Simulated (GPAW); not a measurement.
# LiH with and without local fields

LiH in the cubic space group Fm3̄m, with a = 4.074 Å. The response was computed with PBE in GPAW, with local fields in the random-phase approximation (RPA), on a mesh of 15 × 15 × 15 k-points, with Lorentzian lines of 0.30 eV full width, widened afterwards by a Gaussian of 0.43 eV to dampen the ripples of the k-mesh.

The dashed curve comes from the same bands and matrix elements, but takes the inner field as uniform.

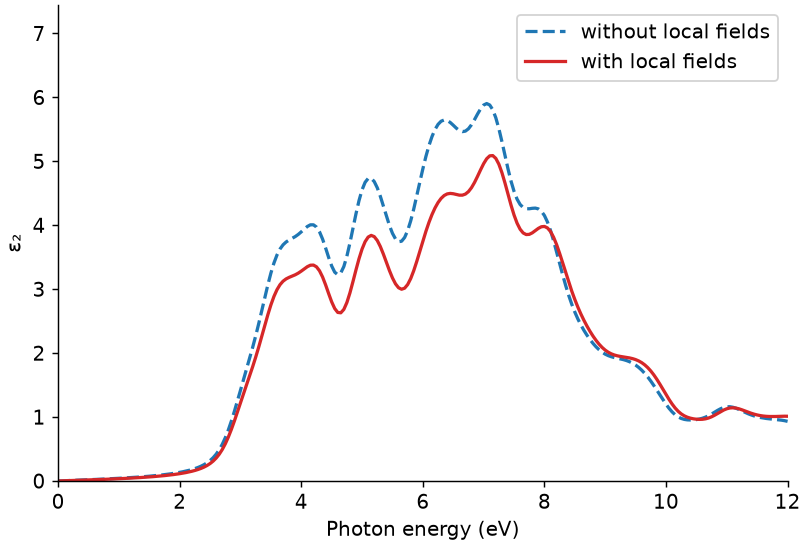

Local fields take the electrons' dielectric constant ε∞ from 4.27 to 3.88, a change of −9.2 %. Over the range shown they shrink the area under ε₂ by 12 %. The tallest peak of ε₂ stays near 7.2 eV while its height goes from 5.90 to 5.09.

Small bumps, above all near the onset, can be left over from the k-mesh. The attraction between electron and hole is left out; it would move strength to lower energies. PBE as a rule gives too small a gap, so direct absorption probably starts at a higher energy in the real crystal.

Measured cost of this study's runs, whether or not they are used above (GPAW, PBE, LiH, 2 atoms, cutoff 500 eV), all on 1 thread of Arm Neoverse V2, shared host:

| run | k-mesh | local-field cutoff | wall time |
| --- | --- | --- | --- |
| SCF | 9×9×9 | – | 2.4 s |
| states at fixed density | 15×15×15 | – | 9.4 s |
| dielectric function | 15×15×15 | 50 eV | 2.1 s |

Each time is that of one step. Some steps read the files of earlier runs, which need not all be listed here.
